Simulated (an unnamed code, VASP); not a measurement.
## BiTeBr: VASP beside the unnamed code

Wanted: the spread between two codes on one cell, functional and k mesh. The cell comes out of the VASP series on this material, whose earlier steps may have relaxed, scaled or displaced it; both programs get it as it stands.

Main program and level: unnamed code; plane waves, with VASP 6.6.1 beside it; relaxation of cell and atoms at PBEsol.

## 1. Starting point

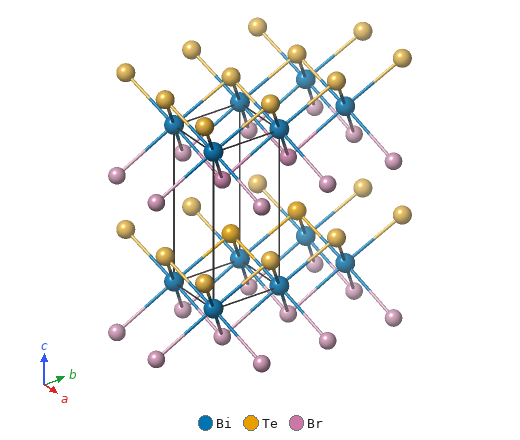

The starting structure, seen slightly off an axis (bismuth blue, tellurium orange, bromine pink). 1×2×1 cells are drawn. Some periodic images of atoms are drawn too.

Coordinates:

```
Bi Te Br
1.0
     4.26443    0.00000    0.00000
    -2.13221    3.69310    0.00000
     0.00000    0.00000    6.52702
Bi Te Br
1 1 1
Direct
  0.00000 0.00000 0.00595
  0.33333 0.66667 0.27272
  0.66667 0.33333 0.72133
```

## 2. VASP: relaxation of cell and atoms, PBEsol

The relaxed volume is the usual yardstick between codes: its relative difference is about their pressure difference at one cell divided by the bulk modulus.

Lines of VASP's logs that name or quote its potential files are left out.

INCAR

```
SYSTEM = BiTeBr
PREC = Accurate
ENCUT = 450
EDIFF = 1E-06
NELM = 100
ISMEAR = 0
SIGMA = 0.03
LREAL = .FALSE.
ALGO = Normal
GGA = PS
NBANDS = 20
LORBIT = 11
LWAVE = .FALSE.
LCHARG = .FALSE.
KPAR = 16
IBRION = 2
NSW = 50
ISIF = 3
EDIFFG = -0.006
LASPH = .TRUE.
```

POSCAR

```
BiTeBr
1.0
    4.2644285346      0.0000000000      0.0000000000
   -2.1322142673      3.6931034436      0.0000000000
    0.0000000000      0.0000000000      6.5270240639
Bi Te Br
1 1 1
Direct
    0.0000000000      0.0000000000      0.0059503574
    0.3333333333      0.6666666667      0.2727240485
    0.6666666667      0.3333333333      0.7213255941
```

KPOINTS

```
Automatic mesh
0
Gamma
6 6 4
0 0 0
```

Potentials, in the order of the species: Bi_d, Te and Br (PBE family, release 64).

The run is started by

```bash
> mpirun -np 16 vasp_std
```

Numbers of over 12 decimals in the logs are rounded to 6 here.

The log of the run:

```text
[banner, memory and clock lines left out]
running   16 mpi-ranks, on    1 nodes
 distrk:  each k-point on    1 cores,   16 groups
 distr:  one band on    1 cores,    1 groups

 POSCAR found type information on POSCAR BiTeBr
 POSCAR found :  3 types and       3 ions
|                                                                             |
|           W    W    AA    RRRRR   N    N  II  N    N   GGGG   !!!           |
|           W    W   A  A   R    R  NN   N  II  NN   N  G    G  !!!           |
|           W    W  A    A  R    R  N N  N  II  N N  N  G       !!!           |
|           W WW W  AAAAAA  RRRRR   N  N N  II  N  N N  G  GGG   !            |
|           WW  WW  A    A  R   R   N   NN  II  N   NN  G    G                |
|           W    W  A    A  R    R  N    N  II  N    N   GGGG   !!!           |
|                                                                             |
|     For optimal performance we recommend to set                             |
|       NCORE = 2 up to number-of-cores-per-socket                            |
|     NCORE specifies how many cores store one orbital (NPAR=cpu/NCORE).      |
|     This setting can greatly improve the performance of VASP for DFT.       |
|     The default, NCORE=1 might be grossly inefficient on modern             |
|     multi-core architectures or massively parallel machines. Do your        |
|     Unfortunately you need to use the default for GW and RPA                |
|     calculations (for HF NCORE is supported but not extensively tested      |
|     yet).                                                                   |
|                                                                             |

|                                                                             |
|               ----> ADVICE to this user running VASP <----                  |
|                                                                             |
|     You enforced a specific xc type in the INCAR file but a different       |
|     [... a line on the potential file left out ...]
|     I HOPE YOU KNOW WHAT YOU ARE DOING!                                     |
|                                                                             |

 LDA part: xc-table for (Slater+PW92), standard interpolation
 POSCAR, INCAR and KPOINTS ok, starting setup
 FFT: planning ... GRIDC
 FFT: planning ... GRID_SOFT
 FFT: planning ... GRID
 WAVECAR not read
 entering main loop
       N       E                     dE             d eps       ncg     rms          rms(c)
DAV:   1     0.220028626748E+03    0.22003E+03   -0.11898E+04   960   0.118E+03
DAV:   2     0.981741799811E+01   -0.21021E+03   -0.20323E+03  1100   0.309E+02
DAV:   3    -0.106746612441E+02   -0.20492E+02   -0.20043E+02  1180   0.106E+02
DAV:   4    -0.113321850150E+02   -0.65752E+00   -0.65632E+00  1108   0.213E+01
DAV:   5    -0.113548157804E+02   -0.22631E-01   -0.22629E-01  1380   0.401E+00    0.558E+00
DAV:   6    -0.110897521672E+02    0.26506E+00   -0.81945E-01  1112   0.530E+00    0.383E+00
DAV:   7    -0.110871542132E+02    0.25980E-02   -0.20862E-01  1152   0.214E+00    0.131E+00
DAV:   8    -0.110860493470E+02    0.11049E-02   -0.15989E-02  1096   0.885E-01    0.488E-01
DAV:   9    -0.110863701329E+02   -0.32079E-03   -0.28378E-03  1132   0.363E-01    0.107E-01
DAV:  10    -0.110863625086E+02    0.76243E-05   -0.20445E-04  1328   0.846E-02    0.617E-02
DAV:  11    -0.110863858071E+02   -0.23298E-04   -0.71328E-05  1096   0.422E-02    0.208E-02
DAV:  12    -0.110863849705E+02    0.83657E-06   -0.49017E-06  1124   0.147E-02
   1 F= -.11086385E+02 E0= -.11086385E+02  d E =-.110864E+02
[... from here on, the cycles between the ionic steps are left out ...]
   2 F= -.11086390E+02 E0= -.11086390E+02  d E =-.472872E-05
   3 F= -.11086394E+02 E0= -.11086394E+02  d E =-.951926E-05
   4 F= -.11086358E+02 E0= -.11086358E+02  d E =0.264753E-04
   5 F= -.11086388E+02 E0= -.11086388E+02  d E =-.315078E-05
   6 F= -.11086392E+02 E0= -.11086392E+02  d E =-.668962E-05
   7 F= -.11086393E+02 E0= -.11086393E+02  d E =-.780607E-05
   8 F= -.11086393E+02 E0= -.11086393E+02  d E =-.851525E-05
   9 F= -.11086394E+02 E0= -.11086394E+02  d E =-.858035E-05
 curvature:  -0.05 expect dE=-0.943E-06 dE for cont linesearch -0.150E-06
 ZBRENT: accuracy reached
 trial: gam= 0.00000 g(F)=  0.499E-05 g(S)=  0.141E-04 ort =-0.405E-05 (trialstep = 0.460E+00)
 search vector abs. value=  0.191E-04
 bond charge predicted
       N       E                     dE             d eps       ncg     rms          rms(c)
DAV:   1    -0.110864277677E+02   -0.33931E-04   -0.99718E-04  1228   0.363E-01    0.307E-02
DAV:   2    -0.110864012691E+02    0.26499E-04   -0.63020E-05  1280   0.930E-02    0.124E-02
DAV:   3    -0.110863960650E+02    0.52041E-05   -0.23933E-05  1256   0.528E-02    0.406E-03
DAV:   4    -0.110863963088E+02   -0.24388E-06   -0.63922E-07   536   0.613E-03
  10 F= -.11086396E+02 E0= -.11086396E+02  d E =-.275799E-05
 trial-energy change:   -0.000003  1 .order   -0.000006   -0.000009   -0.000004
 step:   0.8017(harm=  0.8017)  dis= 0.00031  next Energy=   -11.086401 (dE=-0.765E-05)
 reached required accuracy - stopping structural energy minimisation
```

From OUTCAR (step 2):

```text
ion  position               nearest neighbor table
   1  0.000  0.000  0.006-   2 3.02   2 3.02   2 3.02   3 3.08   3 3.08   3 3.08
   2  0.333  0.667  0.273-   1 3.02   1 3.02   1 3.02
   3  0.667  0.333  0.721-   1 3.08   1 3.08   1 3.08

  LATTYP: Found a hexagonal cell.
 ALAT       =     4.2644285346
 C/A-ratio  =     1.5305741463

 Subroutine GETGRP returns: Found  6 space group operations
 (whereof  6 operations were pure point group operations)

The static configuration has the point symmetry C_3v.

 Found     24 irreducible k-points:

   k-points           NKPTS =     24   k-points in BZ     NKDIM =     24   number of bands    NBANDS=     20

   dimension x,y,z NGX =    30 NGY =   30 NGZ =   48
   dimension x,y,z NGXF=    60 NGYF=   60 NGZF=   96

   ENCUT  =  450.0 eV  33.07 Ry    5.75 a.u.   7.38  7.38 11.29*2*pi/ulx,y,z

   NELECT =      28.0000    total number of electrons

 k-points in reciprocal lattice and weights: Automatic mesh
   0.00000000  0.00000000  0.00000000       0.007
   0.16666667  0.00000000  0.00000000       0.042
   0.33333333 -0.00000000  0.00000000       0.042
   0.50000000 -0.00000000  0.00000000       0.021
   0.16666667  0.16666667  0.00000000       0.042
   0.33333333  0.16666667  0.00000000       0.083
   0.33333333  0.33333333  0.00000000       0.014
   0.00000000  0.00000000  0.25000000       0.014
   0.16666667  0.00000000  0.25000000       0.042
[...]
0.33333333  0.16666667  0.50000000       0.083
   0.33333333  0.33333333  0.50000000       0.014

 average (electrostatic) potential at core
       1-106.8175       2 -89.8122       3 -61.4256

 E-fermi :   3.8223

 k-point     1 :       0.0000    0.0000    0.0000
  band No.  band energies     occupation
    ...
     10       1.7169      2.00000
     11       1.7169      2.00000
     12       2.8054      2.00000
     13       3.0035      2.00000
     14       3.0035      2.00000
     15       5.2727      0.00000
     16       6.0605      0.00000
     17       6.0605      0.00000
     18      10.0131      0.00000
     19      10.7019      0.00000
    ...

 k-point     2 :       0.1667    0.0000    0.0000
  band No.  band energies     occupation
    ...
     10       1.2529      2.00000
     11       1.4146      2.00000
     12       2.8030      2.00000
     13       2.9246      2.00000
     14       3.3158      2.00000
     15       5.4297      0.00000
     16       6.2492      0.00000
     17       6.3039      0.00000
     18       9.5362      0.00000
     19      10.5267      0.00000
    ...

 k-point     3 :       0.3333   -0.0000    0.0000
  band No.  band energies     occupation
    ...
     10       0.4572      2.00000
     11       0.9328      2.00000
     12       2.0249      2.00000
     13       2.7596      2.00000
     14       3.1786      2.00000
     15       5.4733      0.00000
     16       6.5216      0.00000
     17       7.2260      0.00000
     18       8.5487      0.00000
     19      11.1164      0.00000
    ...

  Total       -0.0073297     -0.0073297     -0.0027025      0.0000000      0.0000000      0.0000000
  in kB       -0.1141667     -0.1141667     -0.0420934      0.0000000      0.0000000      0.0000000
  external PRESSURE =      -0.0901422 kB  Pullay stress =       0.0000000 kB

  energy-cutoff  :      450.00
  volume of cell :      102.86
      direct lattice vectors                 reciprocal lattice vectors
     4.264375763 -0.000000000 -0.000000000     0.234500911  0.135389164  0.000000000
    -2.132187881  3.693057742  0.000000000     0.000000000  0.270778328  0.000000000
     0.000000000  0.000000000  6.531519823    -0.000000000 -0.000000000  0.153103723

 POSITION                                       TOTAL-FORCE (eV/Angst)
 -----------------------------------------------------------------------------------
     -0.00000      0.00000      0.03957         0.000000     -0.000000     -0.005200
     -0.00000      2.46204      1.78002         0.000000      0.000000      0.000189
      2.13219      1.23102      4.71193        -0.000000     -0.000000      0.005011
 -----------------------------------------------------------------------------------
    total drift:                               -0.000000     -0.000000      0.000668

  FREE ENERGIE OF THE ION-ELECTRON SYSTEM (eV)
  ---------------------------------------------------
  free  energy   TOTEN  =       -11.0863963088 eV

  energy  without entropy=      -11.0863963088  energy(sigma->0) =      -11.08639631

 reached required accuracy - stopping structural energy minimisation

 total charge
# of ion       s       p       d       tot
------------------------------------------
    1        1.612   1.082   9.954  12.648
    2        1.403   1.922   0.023   3.348
    3        1.614   3.184   0.013   4.811
--------------------------------------------------
tot          4.629   6.187   9.990  20.806

[... 3 further parts left out ...]
```

CONTCAR:

```
BiTeBr
   1.00000000000000
     4.2643757628105909   -0.0000000000000000   -0.0000000000000000
    -2.1321878814052955    3.6930577418897674    0.0000000000000000
     0.0000000000000000    0.0000000000000000    6.5315198230638245
  Bi              Te              Br
     1     1     1
Direct
     0.0000000000000000    0.0000000000000000    0.0060582675418438
     0.3333333332999970    0.6666666667000030    0.2725279316054492
     0.6666666667000030    0.3333333332999970    0.7214138008527141
```

(Continued in part 2 of 2.)

[Lines on the potential files, build, host, timing and source positions are cut from VASP's logs without a mark.]

[Logs are printed without paths, hosts, clocks, repeated set-up lines and the standing remarks that a program may print on its own settings, such as how far it seeks lower states.]

[Hosts, paths, dates, database ids (printed as entryN), source tags and the programs' standing remarks are cut or masked in the printed files.]
